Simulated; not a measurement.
# Band structure of AlFe₃ by spin

AlFe₃, cubic, space group Fm3̄m (No. 225), a = 5.774 Å. Calculated with the r²SCAN functional (a plane-wave cutoff of 500 eV and 10 × 10 × 10 k-points). The cell of 4 atoms carries a moment of 7.40 μB. Zero is the Fermi level, the same for both spins.

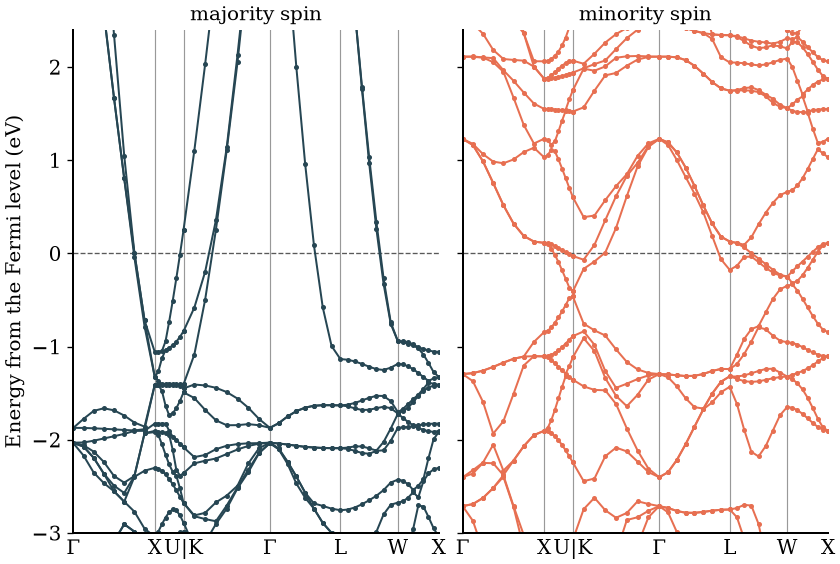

Three majority bands cross the Fermi level. Two minority bands cross the Fermi level. The bands are those of this one magnetic state; whether another order of the moments lies lower isn't tested here. The run says nothing on whether this crystal structure is the stable one.

Cost of the run (SCF, states at listed k-points, bands and DOS, r2SCAN, spin-polarised, AlFe3, 4 atoms, k-mesh 10×10×10, cutoff 500 eV, dense mesh 14×14×14): 13 s of wall time on 4 threads of Intel Xeon Platinum 8559C (Emerald Rapids), shared host.
